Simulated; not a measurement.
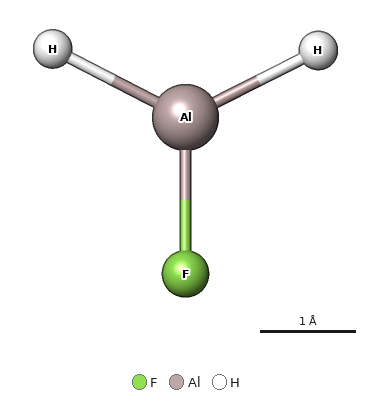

*The structure as given in the input (ball-and-stick view, seen at a tilt). Sticks mark near contacts.*

Bond lengths as drawn: Al–F 1.65 Å and Al–H 1.58 Å.

**Run report: AlH$_{2}$F, molecular dynamics (part 1 of 2)**

The run: molecular dynamics of AlH$_{2}$F. Method and program: RKS r2SCAN-d3bjatm/def2-SVP.

The geometry comes from this level: PBE0-D4/def2-TZVP. Figures and captions count atoms from 1; the log counts them from 0 in places.

### The input
```yaml
crystal:
  periodic: [false, false, false]
  atoms:
    - {symbol: F, position_ang: [-0.330317, -0.029967, 1.551872]}
    - {symbol: Al, position_ang: [0.026202, -0.014763, -0.058872]}
    - {symbol: H, position_ang: [-0.405822, -1.276273, -0.898294]}
    - {symbol: H, position_ang: [0.765436, 1.260705, -0.615106]}
basis:
  gaussian: {orbitals: def2-SVP}
hamiltonian: {xc: {name: r2SCAN}, dispersion: d3bjatm}
md: {timestep: 0.5 fs, n_steps: 50, ensemble: nvt_nose_hoover, temperature: 1500, initial_velocities: maxwell_boltzmann, seed: 134}
```

Launch command:
```bash
dft run in.yaml --threads 4 --pin off --events-out ev --progress --plain --max-ram 10444MiB
```

### What the program printed
```
Functional definition: r2SCAN
  name "r2SCAN"
  cite "Furness, Kaplan, Ning, Perdew & Sun, J. Phys. Chem. Lett. 11, 8208 (2020) doi:10.1021/acs.jpclett.0c02405"
  cite "Furness, Kaplan, Ning, Perdew & Sun, J. Phys. Chem. Lett. 11, 9248 (2020) doi:10.1021/acs.jpclett.0c03077"
  parent r2scan
  parameter k0 = 0.174
  parameter k1 = 0.065
  parameter a1 = 4.9479
  exchange = r2scan_x(k0 = k0, k1 = k1, a1 = a1)
  correlation = r2scan_c
457 factors; their error is unknown
mean field evaluation 1: about -9339.3960 eV, gradient 3.6e1 eV
mean field evaluation 2: about -9332.1658 eV, gradient 7.6e1 eV
mean field evaluation 4: about -9341.5464 eV, gradient 8.8e-1 eV
mean field evaluation 8: about -9341.5228 eV, gradient 4.9e-2 eV
mean field -9341.52281757 eV, -343.2946316343 hartree, gradient 1.6e-5 eV, S^2 0.000000; 0 other end points of the search recorded, 0 dependent functions left out
the calculation of the forces begins
reference -9341.52282796 eV, -343.2946320161 hartree; 12, 12 occupied and 30, 30 virtual orbitals, 457 factors
md step     0: t =     0.00 fs  T =  1500.0 K  F+E_penalty+E_count = -9341.53068072 eV  E_kin = 0.387780 eV  conserved = -9341.14290072 eV  (24 SCF iters)
these checks for a lower state are left out or cut short: starts, cluster_reference, orbital_swaps, neighbouring_geometries, increment
457 factors; their error is unknown
mean field evaluation 16: about -9341.5440 eV, gradient 7.2e-1 eV
mean field -9341.51914763 eV, -343.2944967661 hartree, gradient 1.2e-5 eV, S^2 0.000000; 0 other end points of the search recorded, 0 dependent functions left out
the calculation of the forces begins
reference -9341.51915800 eV, -343.2944971474 hartree; 12, 12 occupied and 30, 30 virtual orbitals, 457 factors
md step     1: t =     0.50 fs  T =  1485.9 K  F+E_penalty+E_count = -9341.52701141 eV  E_kin = 0.384145 eV  conserved = -9341.14286638 eV  (25 SCF iters)
[... from here on the SCF iterations and repeated set-up lines of each step are left out, up to the last step ...]
md step     2: t =     1.00 fs  T =  1446.3 K  F+E_penalty+E_count = -9341.51668322 eV  E_kin = 0.373898 eV  conserved = -9341.14278499 eV  (26 SCF iters)
md step     3: t =     1.50 fs  T =  1385.8 K  F+E_penalty+E_count = -9341.50093174 eV  E_kin = 0.358265 eV  conserved = -9341.14266747 eV  (26 SCF iters)
md step     4: t =     2.00 fs  T =  1311.4 K  F+E_penalty+E_count = -9341.48154275 eV  E_kin = 0.339012 eV  conserved = -9341.14253418 eV  (26 SCF iters)
md step     5: t =     2.50 fs  T =  1230.6 K  F+E_penalty+E_count = -9341.46054379 eV  E_kin = 0.318141 eV  conserved = -9341.14240999 eV  (26 SCF iters)
md step     6: t =     3.00 fs  T =  1150.8 K  F+E_penalty+E_count = -9341.43982334 eV  E_kin = 0.297517 eV  conserved = -9341.14232019 eV  (26 SCF iters)
md step     7: t =     3.50 fs  T =  1077.3 K  F+E_penalty+E_count = -9341.42076281 eV  E_kin = 0.278507 eV  conserved = -9341.14227986 eV  (26 SCF iters)
md step     8: t =     4.00 fs  T =  1012.5 K  F+E_penalty+E_count = -9341.40400195 eV  E_kin = 0.261747 eV  conserved = -9341.14229123 eV  (26 SCF iters)
md step     9: t =     4.50 fs  T =   955.9 K  F+E_penalty+E_count = -9341.38939941 eV  E_kin = 0.247108 eV  conserved = -9341.14234371 eV  (26 SCF iters)
md step    10: t =     5.00 fs  T =   904.6 K  F+E_penalty+E_count = -9341.37618999 eV  E_kin = 0.233846 eV  conserved = -9341.14241638 eV  (26 SCF iters)
md step    11: t =     5.50 fs  T =   854.4 K  F+E_penalty+E_count = -9341.36328112 eV  E_kin = 0.220889 eV  conserved = -9341.14248782 eV  (26 SCF iters)
md step    12: t =     6.00 fs  T =   801.3 K  F+E_penalty+E_count = -9341.34957948 eV  E_kin = 0.207161 eV  conserved = -9341.14254008 eV  (26 SCF iters)
md step    13: t =     6.50 fs  T =   742.1 K  F+E_penalty+E_count = -9341.33426553 eV  E_kin = 0.191854 eV  conserved = -9341.14256270 eV  (25 SCF iters)
md step    14: t =     7.00 fs  T =   675.3 K  F+E_penalty+E_count = -9341.31695580 eV  E_kin = 0.174583 eV  conserved = -9341.14255467 eV  (25 SCF iters)
md step    15: t =     7.50 fs  T =   601.2 K  F+E_penalty+E_count = -9341.29773520 eV  E_kin = 0.155430 eV  conserved = -9341.14252019 eV  (25 SCF iters)
md step    16: t =     8.00 fs  T =   521.8 K  F+E_penalty+E_count = -9341.27710112 eV  E_kin = 0.134883 eV  conserved = -9341.14246628 eV  (26 SCF iters)
md step    17: t =     8.50 fs  T =   440.0 K  F+E_penalty+E_count = -9341.25585864 eV  E_kin = 0.113738 eV  conserved = -9341.14240167 eV  (26 SCF iters)
md step    18: t =     9.00 fs  T =   359.6 K  F+E_penalty+E_count = -9341.23499198 eV  E_kin = 0.092969 eV  conserved = -9341.14233403 eV  (23 SCF iters)
md step    19: t =     9.50 fs  T =   284.8 K  F+E_penalty+E_count = -9341.21554563 eV  E_kin = 0.073615 eV  conserved = -9341.14226955 eV  (26 SCF iters)
md step    20: t =    10.00 fs  T =   219.2 K  F+E_penalty+E_count = -9341.19852745 eV  E_kin = 0.056679 eV  conserved = -9341.14221246 eV  (25 SCF iters)
md step    21: t =    10.50 fs  T =   166.5 K  F+E_penalty+E_count = -9341.18483748 eV  E_kin = 0.043056 eV  conserved = -9341.14216567 eV  (27 SCF iters)
md step    22: t =    11.00 fs  T =   129.5 K  F+E_penalty+E_count = -9341.17521831 eV  E_kin = 0.033489 eV  conserved = -9341.14213119 eV  (27 SCF iters)
md step    23: t =    11.50 fs  T =   110.3 K  F+E_penalty+E_count = -9341.17021953 eV  E_kin = 0.028527 eV  conserved = -9341.14211053 eV  (27 SCF iters)
md step    24: t =    12.00 fs  T =   110.2 K  F+E_penalty+E_count = -9341.17016950 eV  E_kin = 0.028498 eV  conserved = -9341.14210533 eV  (27 SCF iters)
md step    25: t =    12.50 fs  T =   129.5 K  F+E_penalty+E_count = -9341.17514983 eV  E_kin = 0.033486 eV  conserved = -9341.14211694 eV  (27 SCF iters)
md step    26: t =    13.00 fs  T =   167.5 K  F+E_penalty+E_count = -9341.18497379 eV  E_kin = 0.043305 eV  conserved = -9341.14214655 eV  (27 SCF iters)
md step    27: t =    13.50 fs  T =   222.4 K  F+E_penalty+E_count = -9341.19917067 eV  E_kin = 0.057489 eV  conserved = -9341.14219411 eV  (27 SCF iters)
md step    28: t =    14.00 fs  T =   291.2 K  F+E_penalty+E_count = -9341.21698571 eV  E_kin = 0.075289 eV  conserved = -9341.14225869 eV  (27 SCF iters)
md step    29: t =    14.50 fs  T =   370.2 K  F+E_penalty+E_count = -9341.23740105 eV  E_kin = 0.095692 eV  conserved = -9341.14233709 eV  (26 SCF iters)
md step    30: t =    15.00 fs  T =   454.4 K  F+E_penalty+E_count = -9341.25919020 eV  E_kin = 0.117482 eV  conserved = -9341.14242335 eV  (26 SCF iters)
md step    31: t =    15.50 fs  T =   538.9 K  F+E_penalty+E_count = -9341.28101373 eV  E_kin = 0.139329 eV  conserved = -9341.14250918 eV  (26 SCF iters)
md step    32: t =    16.00 fs  T =   618.6 K  F+E_penalty+E_count = -9341.30155412 eV  E_kin = 0.159927 eV  conserved = -9341.14258364 eV  (26 SCF iters)
md step    33: t =    16.50 fs  T =   689.2 K  F+E_penalty+E_count = -9341.31968357 eV  E_kin = 0.178160 eV  conserved = -9341.14263514 eV  (25 SCF iters)
md step    34: t =    17.00 fs  T =   747.6 K  F+E_penalty+E_count = -9341.33463899 eV  E_kin = 0.193272 eV  conserved = -9341.14265397 eV  (26 SCF iters)
md step    35: t =    17.50 fs  T =   793.0 K  F+E_penalty+E_count = -9341.34616898 eV  E_kin = 0.205014 eV  conserved = -9341.14263403 eV  (25 SCF iters)
md step    36: t =    18.00 fs  T =   826.8 K  F+E_penalty+E_count = -9341.35462043 eV  E_kin = 0.213732 eV  conserved = -9341.14257561 eV  (24 SCF iters)
md step    37: t =    18.50 fs  T =   852.3 K  F+E_penalty+E_count = -9341.36091743 eV  E_kin = 0.220335 eV  conserved = -9341.14248972 eV  (26 SCF iters)
md step    38: t =    19.00 fs  T =   874.7 K  F+E_penalty+E_count = -9341.36639101 eV  E_kin = 0.226135 eV  conserved = -9341.14239512 eV  (25 SCF iters)
md step    39: t =    19.50 fs  T =   899.6 K  F+E_penalty+E_count = -9341.37248682 eV  E_kin = 0.232553 eV  conserved = -9341.14231638 eV  (25 SCF iters)
md step    40: t =    20.00 fs  T =   931.3 K  F+E_penalty+E_count = -9341.38040544 eV  E_kin = 0.240769 eV  conserved = -9341.14227471 eV  (26 SCF iters)
md step    41: t =    20.50 fs  T =   972.5 K  F+E_penalty+E_count = -9341.39077896 eV  E_kin = 0.251405 eV  conserved = -9341.14228316 eV  (27 SCF iters)
md step    42: t =    21.00 fs  T =  1022.5 K  F+E_penalty+E_count = -9341.40347732 eV  E_kin = 0.264334 eV  conserved = -9341.14234156 eV  (26 SCF iters)
md step    43: t =    21.50 fs  T =  1078.0 K  F+E_penalty+E_count = -9341.41761258 eV  E_kin = 0.278682 eV  conserved = -9341.14243724 eV  (25 SCF iters)
md step    44: t =    22.00 fs  T =  1133.5 K  F+E_penalty+E_count = -9341.43173502 eV  E_kin = 0.293024 eV  conserved = -9341.14254741 eV  (26 SCF iters)
md step    45: t =    22.50 fs  T =  1182.5 K  F+E_penalty+E_count = -9341.44416251 eV  E_kin = 0.305698 eV  conserved = -9341.14264930 eV  (26 SCF iters)
md step    46: t =    23.00 fs  T =  1219.1 K  F+E_penalty+E_count = -9341.45332968 eV  E_kin = 0.315156 eV  conserved = -9341.14272448 eV  (25 SCF iters)
md step    47: t =    23.50 fs  T =  1238.7 K  F+E_penalty+E_count = -9341.45807149 eV  E_kin = 0.320237 eV  conserved = -9341.14276233 eV  (26 SCF iters)
md step    48: t =    24.00 fs  T =  1239.1 K  F+E_penalty+E_count = -9341.45778518 eV  E_kin = 0.320335 eV  conserved = -9341.14276244 eV  (26 SCF iters)
md step    49: t =    24.50 fs  T =  1220.1 K  F+E_penalty+E_count = -9341.45245186 eV  E_kin = 0.315418 eV  conserved = -9341.14272978 eV  (26 SCF iters)
these checks for a lower state are left out or cut short: starts, cluster_reference, orbital_swaps, neighbouring_geometries, increment
457 factors; their error is unknown
mean field -9341.43471081 eV, -343.2913937704 hartree, gradient 1.0e-5 eV, S^2 0.000000; 0 other end points of the search recorded, 0 dependent functions left out
the calculation of the forces begins
reference -9341.43472120 eV, -343.2913941523 hartree; 12, 12 occupied and 30, 30 virtual orbitals, 457 factors
457 factors; their error is unknown
mean field -9341.43471081 eV, -343.2913937704 hartree, gradient 1.0e-5 eV, S^2 0.000000; 1 other end points of the search recorded, 0 dependent functions left out
the calculation of the forces begins
reference -9341.43472120 eV, -343.2913941522 hartree; 12, 12 occupied and 30, 30 virtual orbitals, 457 factors
md step    50: t =    25.00 fs  T =  1183.5 K  F+E_penalty+E_count = -9341.44256465 eV  E_kin = 0.305967 eV  conserved = -9341.14267262 eV  (23 SCF iters)
```

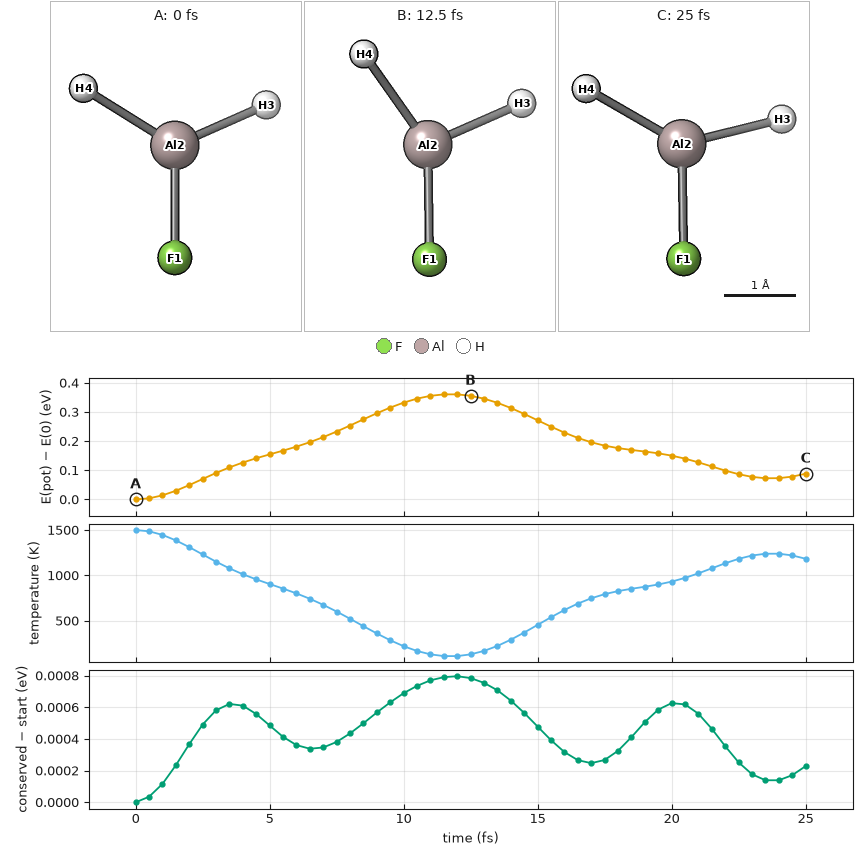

*Frames of the molecular dynamics (ball-and-stick, seen at a tilt) above the curves, on which the letters mark them.*

The trajectory kept here has 51 frames over 25 fs. The temperature starts at 1500 K, ranges from 110 to 1500 K and averages 804 K over the second half. The potential energy ends 0.088 eV above its first value. The conserved quantity stays within 0.0008 eV. After an unweighted best fit of the last frame on the first, the root-mean-square displacement is 0.10 Å.

```
Total energy: -9341.44257504 eV, -343.2916827757 hartree
Atom 0 at    -0.333175    -0.041214     1.568048 Å, force     0.170163     0.239757    -0.386722 eV/Å
Atom 1 at     0.029861    -0.004909    -0.078340 Å, force    -0.108854    -0.118265     0.671803 eV/Å
Atom 2 at    -0.482177    -1.395526    -0.698433 Å, force     0.245302     0.449806    -0.286049 eV/Å
Atom 3 at     0.797727     1.328178    -0.598741 Å, force    -0.306611    -0.571298     0.000968 eV/Å
Dipole moment:     0.082635     0.047427    -0.357286 e Å
```

### Trajectory as extended XYZ (Å, eV, eV/Å), 51 frames, from step=0 to step=50
```
4
Properties=species:S:1:pos:R:3:forces:R:3 step=0 time_fs=0.0 energy=-9341.53068 temperature=1500.0
F    -0.3303   -0.0300    1.5519   -0.1202  -0.0056   0.5474
Al    0.0262   -0.0148   -0.0589    0.1065   0.0061  -0.4951
H    -0.4058   -1.2763   -0.8983   -0.0128  -0.0429  -0.0309
H     0.7654    1.2607   -0.6151    0.0265   0.0424  -0.0214
4
Properties=species:S:1:pos:R:3:forces:R:3 step=1 time_fs=0.5 energy=-9341.52701 temperature=1485.9
F    -0.3303   -0.0312    1.5529   -0.1214   0.0224   0.5101
Al    0.0253   -0.0125   -0.0587    0.0282  -0.2998  -0.4724
H    -0.3895   -1.2826   -0.9042   -0.0285   0.0082   0.0274
H     0.7724    1.2298   -0.6326    0.1217   0.2691  -0.0651
4
Properties=species:S:1:pos:R:3:forces:R:3 step=2 time_fs=1.0 energy=-9341.51668 temperature=1446.3
F    -0.3303   -0.0324    1.5541   -0.1214   0.0508   0.4691
Al    0.0245   -0.0103   -0.0587   -0.0510  -0.5972  -0.4419
H    -0.3732   -1.2889   -0.9100   -0.0464   0.0588   0.0857
H     0.7796    1.1996   -0.6502    0.2189   0.4876  -0.1129
4
Properties=species:S:1:pos:R:3:forces:R:3 step=3 time_fs=1.5 energy=-9341.50093 temperature=1385.8
F    -0.3304   -0.0337    1.5552   -0.1203   0.0792   0.4249
Al    0.0236   -0.0081   -0.0586   -0.1242  -0.8730  -0.4076
H    -0.3570   -1.2950   -0.9156   -0.0667   0.1070   0.1424
H     0.7874    1.1705   -0.6680    0.3112   0.6867  -0.1597
4
Properties=species:S:1:pos:R:3:forces:R:3 step=4 time_fs=2.0 energy=-9341.48154 temperature=1311.4
F    -0.3304   -0.0349    1.5565   -0.1180   0.1076   0.3778
Al    0.0227   -0.0060   -0.0586   -0.1834  -1.1149  -0.3748
H    -0.3410   -1.3009   -0.9209   -0.0897   0.1511   0.1962
H     0.7959    1.1431   -0.6863    0.3911   0.8561  -0.1992
4
Properties=species:S:1:pos:R:3:forces:R:3 step=5 time_fs=2.5 energy=-9341.46054 temperature=1230.6
F    -0.3305   -0.0361    1.5578   -0.1148   0.1357   0.3284
Al    0.0218   -0.0040   -0.0586   -0.2211  -1.3122  -0.3492
H    -0.3252   -1.3065   -0.9257   -0.1151   0.1898   0.2458
H     0.8053    1.1177   -0.7050    0.4510   0.9867  -0.2250
4
Properties=species:S:1:pos:R:3:forces:R:3 step=6 time_fs=3.0 energy=-9341.43982 temperature=1150.8
F    -0.3305   -0.0373    1.5591   -0.1107   0.1632   0.2772
Al    0.0209   -0.0021   -0.0587   -0.2309  -1.4577  -0.3364
H    -0.3097   -1.3115   -0.9299   -0.1426   0.2221   0.2903
H     0.8158    1.0947   -0.7243    0.4842   1.0724  -0.2311
4
Properties=species:S:1:pos:R:3:forces:R:3 step=7 time_fs=3.5 energy=-9341.42076 temperature=1077.3
F    -0.3306   -0.0385    1.5605   -0.1058   0.1899   0.2246
Al    0.0199   -0.0003   -0.0588   -0.2084  -1.5480  -0.3405
H    -0.2945   -1.3161   -0.9335   -0.1720   0.2472   0.3289
H     0.8275    1.0743   -0.7441    0.4862   1.1109  -0.2129
4
Properties=species:S:1:pos:R:3:forces:R:3 step=8 time_fs=4.0 energy=-9341.40400 temperature=1012.5
F    -0.3307   -0.0396    1.5618   -0.1003   0.2157   0.1709
Al    0.0190    0.0013   -0.0589   -0.1524  -1.5845  -0.3632
H    -0.2797   -1.3200   -0.9362   -0.2027   0.2647   0.3608
H     0.8403    1.0565   -0.7645    0.4554   1.1042  -0.1686
4
Properties=species:S:1:pos:R:3:forces:R:3 step=9 time_fs=4.5 energy=-9341.38940 temperature=955.9
F    -0.3308   -0.0407    1.5633   -0.0942   0.2404   0.1167
Al    0.0180    0.0028   -0.0590   -0.0648  -1.5723  -0.4038
H    -0.2655   -1.3234   -0.9381   -0.2342   0.2742   0.3858
H     0.8542    1.0413   -0.7852    0.3932   1.0578  -0.0987
4
Properties=species:S:1:pos:R:3:forces:R:3 step=10 time_fs=5.0 energy=-9341.37619 temperature=904.6
F    -0.3309   -0.0418    1.5647   -0.0877   0.2638   0.0620
Al    0.0170    0.0041   -0.0592    0.0497  -1.5193  -0.4589
H    -0.2517   -1.3260   -0.9390   -0.2659   0.2756   0.4034
H     0.8691    1.0287   -0.8062    0.3039   0.9799  -0.0065
4
Properties=species:S:1:pos:R:3:forces:R:3 step=11 time_fs=5.5 energy=-9341.36328 temperature=854.4
F    -0.3311   -0.0429    1.5661   -0.0808   0.2859   0.0070
Al    0.0160    0.0053   -0.0595    0.1845  -1.4349  -0.5234
H    -0.2386   -1.3280   -0.9390   -0.2975   0.2690   0.4135
H     0.8847    1.0184   -0.8272    0.1937   0.8800   0.1029
4
Properties=species:S:1:pos:R:3:forces:R:3 step=12 time_fs=6.0 energy=-9341.34958 temperature=801.3
F    -0.3312   -0.0439    1.5676   -0.0734   0.3067  -0.0481
Al    0.0151    0.0064   -0.0597    0.3319  -1.3287  -0.5909
H    -0.2263   -1.3294   -0.9380   -0.3283   0.2543   0.4160
H     0.9008    1.0103   -0.8480    0.0698   0.7677   0.2230
```

Time and hardware: a run of the calculation behind this (4 atoms in its input) took 15 s (wall time) on 4 threads of Arm Neoverse V2. The host was shared, and the program was a development build.
